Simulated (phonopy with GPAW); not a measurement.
# Atomic motion in the optical modes of TiH₂

TiH₂ (space group I4/mmm, No. 139), a = 3.099 Å and c = 4.278 Å. Drawn are three of the zone-centre modes. The arrows give direction and relative size of each atom's displacement. Modes computed with LDA in GPAW and phonopy from the forces in 1 × 1 × 1 supercells with displaced atoms (18 × 18 × 18 k-points for the unit cell).

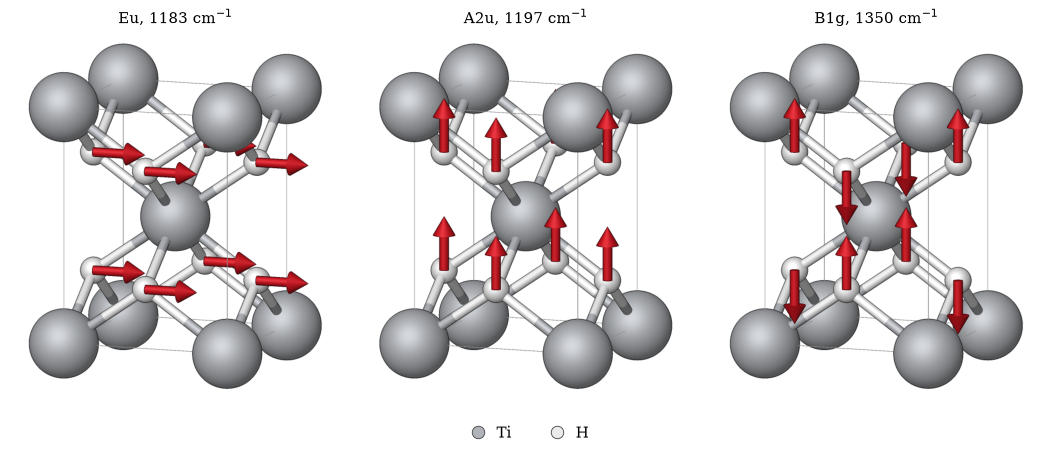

- The Eu mode at 1183 cm⁻¹ is twofold, so the motion can also point elsewhere; in it H has 96 % of the kinetic energy.
- The A2u mode at 1197 cm⁻¹: H has 96 % of the kinetic energy.
- The B1g mode at 1350 cm⁻¹: the Ti atom stays at rest and the H atoms move.

Run time: 3.6 min on 4 MPI ranks of Arm Neoverse V1, shared host (GPAW, forces on displaced supercells, LDA, TiH2, 3 atoms, k-mesh 18×18×18, supercell 1×1×1).
